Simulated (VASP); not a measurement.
# Which native defect does SiNi3 form most easily?, part 2 of 6

Aim: formation energies of the vacancies and antisites of SiNi3, in the two limits of its composition. The start is a cell from a database of measured crystal structures.

VASP 6.6.1, plane waves and PAW; the level of theory is named at each step.

Still holding for the runs below: The k-mesh is coarse for a metal.

So far. Step 2 (Relaxing the host crystal): The run ended after 3 ionic steps, 0.030 eV below its first step, once forces and stress met EDIFFG = -0.02.

The database entry behind the starting cell differs from later determinations by our own check (an axis about 0.9 % long against later determinations), so it need not match the best structure at ambient conditions.

**3. The supercell without the defect**

Level of this step: PBE, spin-polarised from a ferromagnetic start; plane waves and PAW (Ni, Si) (VASP).

System of this step: SiNi3. It takes space group Pm-3m (No. 221, cubic). The conventional cell has a = 3.503 Å, b = 3.503 Å, c = 3.503 Å, α = 90.00°, β = 90.00°, γ = 90.00°. Nearest to Ni lie 4 Si at 2.48 Å and 8 Ni at 2.48 Å. Nearest to Si lie 12 Ni at 2.48 Å. Farther neighbours are not listed.

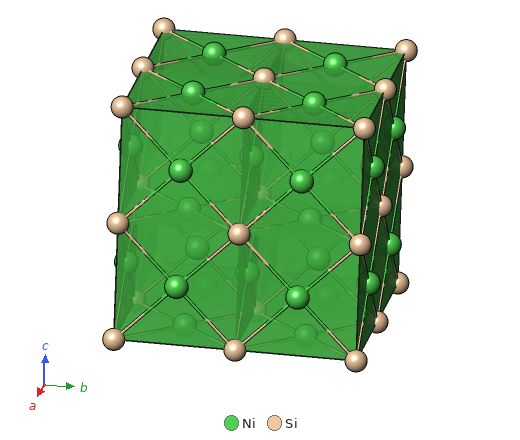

The cell of this step (nickel green, silicon light orange). Some periodic images of atoms are drawn too.

The same cell, mesh and cutoff without the defect give the energy to subtract and, in a gapped host, the band edges to count from, so that most errors cancel.

INCAR reads:

```
SYSTEM = SiNi3
PREC = Normal
ENCUT = 300
EDIFF = 1E-05
NELM = 120
ISMEAR = 1
SIGMA = 0.2
LREAL = Auto
ALGO = Fast
GGA = PE
NBANDS = 160
ISPIN = 2
MAGMOM = 1 1 1 1 1 1 1 1 1 1 1 1 1 1 1 1 1 1 1 1 1 1 1 1 0 0 0 0 0 0 0 0
LASPH = .TRUE.
LMAXMIX = 4
LORBIT = 11
LWAVE = .FALSE.
LCHARG = .FALSE.
KPAR = 4
NCORE = 2
```

POSCAR reads:

```
SiNi3
1.0
    7.0061870298      0.0000000000      0.0000000000
    0.0000000000      7.0061870298      0.0000000000
    0.0000000000      0.0000000000      7.0061870298
Ni Si
24 8
Direct
    0.2500000000      0.2500000000      0.0000000000
    0.2500000000      0.2500000000      0.5000000000
    0.2500000000      0.7500000000      0.0000000000
    0.2500000000      0.7500000000      0.5000000000
    0.7500000000      0.2500000000      0.0000000000
    0.7500000000      0.2500000000      0.5000000000
    0.7500000000      0.7500000000      0.0000000000
    0.7500000000      0.7500000000      0.5000000000
    0.2500000000      0.0000000000      0.2500000000
    0.2500000000      0.0000000000      0.7500000000
    0.2500000000      0.5000000000      0.2500000000
    0.2500000000      0.5000000000      0.7500000000
    0.7500000000      0.0000000000      0.2500000000
    0.7500000000      0.0000000000      0.7500000000
    0.7500000000      0.5000000000      0.2500000000
    0.7500000000      0.5000000000      0.7500000000
    0.0000000000      0.2500000000      0.2500000000
    0.0000000000      0.2500000000      0.7500000000
    0.0000000000      0.7500000000      0.2500000000
    0.0000000000      0.7500000000      0.7500000000
    0.5000000000      0.2500000000      0.2500000000
    0.5000000000      0.2500000000      0.7500000000
    0.5000000000      0.7500000000      0.2500000000
    0.5000000000      0.7500000000      0.7500000000
    0.0000000000      0.0000000000      0.0000000000
    0.0000000000      0.0000000000      0.5000000000
    0.0000000000      0.5000000000      0.0000000000
    0.0000000000      0.5000000000      0.5000000000
    0.5000000000      0.0000000000      0.0000000000
    0.5000000000      0.0000000000      0.5000000000
    0.5000000000      0.5000000000      0.0000000000
    0.5000000000      0.5000000000      0.5000000000
```

KPOINTS reads:

```
Automatic mesh
0
Monkhorst-Pack
3 3 3
0 0 0
```

Potentials, in the order of the species: Ni and Si (PBE family, release 64).

Launch:

```
$ mpirun -np 8 vasp_std
```

What it wrote:

```text
[banner, memory and clock lines left out]
running    8 mpi-ranks, on    1 nodes
 distrk:  each k-point on    2 cores,    4 groups
 distr:  one band on    2 cores,    1 groups

 POSCAR found type information on POSCAR NiSi
 POSCAR found :  2 types and      32 ions
 LDA part: xc-table for (Slater+PW92), standard interpolation
 POSCAR, INCAR and KPOINTS ok, starting setup
 FFT: planning ... GRIDC
 FFT: planning ... GRID_SOFT
 FFT: planning ... GRID
 WAVECAR not read
 entering main loop
       N       E                     dE             d eps       ncg     rms          rms(c)
DAV:   1     0.177761024792E+04    0.17776E+04   -0.79291E+04  2560   0.150E+03
DAV:   2    -0.800092059300E+01   -0.17856E+04   -0.17244E+04  2560   0.386E+02
DAV:   3    -0.206573765876E+03   -0.19857E+03   -0.17876E+03  2568   0.151E+02
DAV:   4    -0.216820289198E+03   -0.10247E+02   -0.99148E+01  3048   0.335E+01
DAV:   5    -0.217149926071E+03   -0.32964E+00   -0.32880E+00  3120   0.585E+00    0.571E+01
RMM:   6    -0.212217166336E+03    0.49328E+01   -0.47297E+02  2600   0.987E+01    0.514E+01
RMM:   7    -0.189413873154E+03    0.22803E+02   -0.13058E+02  2562   0.579E+01    0.114E+01
RMM:   8    -0.189576919355E+03   -0.16305E+00   -0.27040E+00  2654   0.372E+00    0.397E+00
RMM:   9    -0.189577117560E+03   -0.19821E-03   -0.65403E-01  2846   0.225E+00    0.156E+00
RMM:  10    -0.189594273631E+03   -0.17156E-01   -0.16619E-01  2908   0.918E-01    0.975E-01
RMM:  11    -0.189596819686E+03   -0.25461E-02   -0.28578E-02  2913   0.467E-01    0.553E-01
RMM:  12    -0.189597171582E+03   -0.35190E-03   -0.92981E-03  2943   0.223E-01    0.223E-01
RMM:  13    -0.189597428363E+03   -0.25678E-03   -0.15841E-03  2880   0.103E-01    0.808E-02
RMM:  14    -0.189597466717E+03   -0.38354E-04   -0.38788E-04  2866   0.550E-02    0.444E-02
RMM:  15    -0.189597469080E+03   -0.23631E-05   -0.79387E-05  2180   0.216E-02
   1 F= -.18959747E+03 E0= -.18961999E+03  d E =0.675500E-01  mag=     0.0058
```

Elapsed: 44 s, on 8 MPI ranks of Intel Xeon Platinum 8375C at 2.90GHz (Ice Lake), shared host; peak memory 1.8 GiB.

OUTCAR, selected parts (step 3):

```text
  LATTYP: Found a simple cubic cell.
 ALAT       =     7.0061870298

The static configuration has the point symmetry O_h .

 Found      4 irreducible k-points:

   k-points           NKPTS =      4   k-points in BZ     NKDIM =      4   number of bands    NBANDS=    160

   dimension x,y,z NGX =    30 NGY =   30 NGZ =   30
   dimension x,y,z NGXF=    60 NGYF=   60 NGZF=   60

   ENCUT  =  300.0 eV  22.05 Ry    4.70 a.u.   9.89  9.89  9.89*2*pi/ulx,y,z

   NELECT =     272.0000    total number of electrons

 E-fermi :  10.7055

 spin component 1
 k-point     1 :       0.0000    0.0000    0.0000
  band No.  band energies     occupation
    ...
    130      10.2961      1.00685
    131      10.4078      1.02816
    132      10.5005      1.02752
    133      10.5005      1.02752
    134      10.5005      1.02752
    135      10.7397      0.35769
    136      10.7397      0.35769
    137      10.7397      0.35769
    138      10.7411      0.35214
    139      10.7411      0.35214
    ...

 k-point     2 :       0.3333    0.0000    0.0000
  band No.  band energies     occupation
    ...
    132      10.3689      1.01930
    133      10.4845      1.03287
    134      10.4845      1.03287
    135      10.6879      0.57409
    136      10.6879      0.57409
    137      10.7400      0.35632
    138      10.7406      0.35388
    139      11.1604     -0.00298
    140      11.1604     -0.00298
    141      11.3786     -0.00001
    ...

 k-point     3 :       0.3333    0.3333    0.0000
  band No.  band energies     occupation
    ...
    132      10.4382      1.03382
    133      10.4526      1.03522
    134      10.4960      1.02938
    135      10.4960      1.02938
    136      10.5789      0.93425
    137      10.9361     -0.03458
    138      11.1019     -0.00847
    139      11.1976     -0.00138
    140      11.3542     -0.00002
    141      11.4763     -0.00000
    ...

 k-point     4 :       0.3333    0.3333    0.3333
  band No.  band energies     occupation
    ...
    133      10.5080      1.02377
    134      10.5080      1.02377
    135      10.5298      1.00752
    136      10.6075      0.86442
    137      11.0067     -0.02738
    138      11.0067     -0.02738
    139      11.2571     -0.00034
    140      11.2571     -0.00034
    141      11.2571     -0.00034
    142      11.4894     -0.00000
    ...

  Total        0.6380354      0.6380354      0.6380354      0.0000000      0.0000000     -0.0000000
  in kB        2.9724200      2.9724200      2.9724200      0.0000000      0.0000000     -0.0000000
  external PRESSURE =       2.9724200 kB  Pullay stress =       0.0000000 kB

  energy-cutoff  :      300.00
  volume of cell :      343.91
      direct lattice vectors                 reciprocal lattice vectors
     7.006187030  0.000000000  0.000000000     0.142730988  0.000000000  0.000000000
     0.000000000  7.006187030  0.000000000     0.000000000  0.142730988  0.000000000
     0.000000000  0.000000000  7.006187030     0.000000000  0.000000000  0.142730988

 POSITION                                       TOTAL-FORCE (eV/Angst)
 -----------------------------------------------------------------------------------
      1.75155      1.75155      0.00000        -0.000000     -0.000000      0.000000
      1.75155      1.75155      3.50309        -0.000000     -0.000000     -0.000000
      1.75155      5.25464      0.00000        -0.000000     -0.000000      0.000000
      1.75155      5.25464      3.50309        -0.000000      0.000000     -0.000000
      5.25464      1.75155      0.00000         0.000000     -0.000000     -0.000000
      5.25464      1.75155      3.50309         0.000000     -0.000000      0.000000
      5.25464      5.25464      0.00000         0.000000      0.000000      0.000000
      5.25464      5.25464      3.50309         0.000000      0.000000     -0.000000
      1.75155      0.00000      1.75155        -0.000000     -0.000000     -0.000000
      1.75155      0.00000      5.25464        -0.000000     -0.000000      0.000000
      1.75155      3.50309      1.75155        -0.000000     -0.000000     -0.000000
      1.75155      3.50309      5.25464        -0.000000     -0.000000      0.000000
      5.25464      0.00000      1.75155        -0.000000      0.000000     -0.000000
      5.25464      0.00000      5.25464         0.000000      0.000000     -0.000000
      5.25464      3.50309      1.75155         0.000000     -0.000000     -0.000000
      5.25464      3.50309      5.25464         0.000000      0.000000      0.000000
      0.00000      1.75155      1.75155        -0.000000      0.000000      0.000000
      0.00000      1.75155      5.25464         0.000000     -0.000000     -0.000000
      0.00000      5.25464      1.75155         0.000000      0.000000      0.000000
      0.00000      5.25464      5.25464         0.000000      0.000000     -0.000000
      3.50309      1.75155      1.75155        -0.000000     -0.000000     -0.000000
      3.50309      1.75155      5.25464         0.000000     -0.000000      0.000000
      3.50309      5.25464      1.75155         0.000000      0.000000     -0.000000
      3.50309      5.25464      5.25464        -0.000000      0.000000      0.000000
      0.00000      0.00000      0.00000         0.000000      0.000000     -0.000000
      0.00000      0.00000      3.50309         0.000000      0.000000     -0.000000
      0.00000      3.50309      0.00000        -0.000000      0.000000     -0.000000
      0.00000      3.50309      3.50309         0.000000      0.000000     -0.000000
      3.50309      0.00000      0.00000        -0.000000      0.000000     -0.000000
      3.50309      0.00000      3.50309        -0.000000      0.000000      0.000000
      3.50309      3.50309      0.00000         0.000000      0.000000     -0.000000
      3.50309      3.50309      3.50309         0.000000      0.000000     -0.000000
 -----------------------------------------------------------------------------------
    total drift:                                0.000000      0.000000      0.000000

  FREE ENERGIE OF THE ION-ELECTRON SYSTEM (eV)
  ---------------------------------------------------
  free  energy   TOTEN  =      -189.5974690800 eV

  energy  without entropy=     -189.6650190550  energy(sigma->0) =     -189.61998574

 total charge
# of ion       s       p       d       tot
------------------------------------------
    1        0.487   0.573   8.399   9.458
    2        0.487   0.573   8.399   9.458
    3        0.487   0.573   8.399   9.458
    4        0.487   0.573   8.399   9.458
    5        0.487   0.573   8.399   9.458
    6        0.487   0.573   8.399   9.458
    7        0.487   0.573   8.399   9.458
    8        0.487   0.573   8.399   9.458
    9        0.487   0.573   8.399   9.458
   10        0.487   0.573   8.399   9.458
   11        0.487   0.573   8.399   9.458
   12        0.487   0.573   8.399   9.458
   13        0.487   0.573   8.399   9.458
   14        0.487   0.573   8.399   9.458
   15        0.487   0.573   8.399   9.458
   16        0.487   0.573   8.399   9.458
   17        0.487   0.573   8.399   9.458
   18        0.487   0.573   8.399   9.458
   19        0.487   0.573   8.399   9.458
   20        0.487   0.573   8.399   9.458
   21        0.487   0.573   8.399   9.458
   22        0.487   0.573   8.399   9.458
   23        0.487   0.573   8.399   9.458
   24        0.487   0.573   8.399   9.458
   25        0.731   0.825   0.000   1.556
   26        0.731   0.825   0.000   1.556
   27        0.731   0.825   0.000   1.556
   28        0.731   0.825   0.000   1.556
   29        0.731   0.825   0.000   1.556
   30        0.731   0.825   0.000   1.556
   31        0.731   0.825   0.000   1.556
   32        0.731   0.825   0.000   1.556
--------------------------------------------------
tot         17.525  20.351 201.575 239.451

 magnetization (x)
# of ion       s       p       d       tot
------------------------------------------
    1        0.000   0.000  -0.000   0.000
    2        0.000   0.000  -0.000   0.000
    3        0.000   0.000  -0.000   0.000
    4        0.000   0.000  -0.000   0.000
    5        0.000   0.000  -0.000   0.000
    6        0.000   0.000  -0.000   0.000
    7        0.000   0.000  -0.000   0.000
    8        0.000   0.000  -0.000   0.000
    9        0.000   0.000  -0.000   0.000
   10        0.000   0.000  -0.000   0.000
   11        0.000   0.000  -0.000   0.000
   12        0.000   0.000  -0.000   0.000
   13        0.000   0.000  -0.000   0.000
   14        0.000   0.000  -0.000   0.000
   15        0.000   0.000  -0.000   0.000
   16        0.000   0.000  -0.000   0.000
   17        0.000   0.000  -0.000   0.000
   18        0.000   0.000  -0.000   0.000
   19        0.000   0.000  -0.000   0.000
   20        0.000   0.000  -0.000   0.000
   21        0.000   0.000  -0.000   0.000
   22        0.000   0.000  -0.000   0.000
   23        0.000   0.000  -0.000   0.000
   24        0.000   0.000  -0.000   0.000
   25       -0.000   0.000   0.000  -0.000
   26       -0.000   0.000   0.000  -0.000
   27       -0.000   0.000   0.000  -0.000
   28       -0.000   0.000   0.000  -0.000
   29       -0.000   0.000   0.000  -0.000
   30       -0.000   0.000   0.000  -0.000
   31       -0.000   0.000   0.000  -0.000
   32       -0.000   0.000   0.000  -0.000
--------------------------------------------------
tot         -0.000   0.000  -0.000  -0.000

[... 1 part as in an earlier step ...]

[... 7 further parts left out ...]
```

Numbers from this step:

```yaml
electronic_cycles: 15
electrons: 272
free_energy_toten: -189.5975 eV
energy_at_zero_smearing: -189.6200 eV
fermi_energy: 10.71 eV
moment_of_the_cell_from_the_last_line_of_the_log: 0.01 μB
```

The spin moment in the PAW sphere vanishes on all atoms.

The host is treated as a metal, as its relaxation found a gap under 0.3 eV or none, and only the neutral defect is run.

(Part 2 of 6 ends here.)

[Lines on the potential files, build, host, timing and source positions are cut from VASP's logs without a mark.]

[Logs are printed without paths, hosts, clocks, repeated set-up lines and the standing remarks that a program may print on its own settings, such as how far it seeks lower states.]

[Hosts, paths, dates, database ids (printed as entryN), source tags and the programs' standing remarks are cut or masked in the printed files.]

[Runs that stopped without an error message from VASP are left out.]

[In band tables of VASP the shares of atoms and orbitals are scaled to a sum of 1 inside the atoms' spheres.]
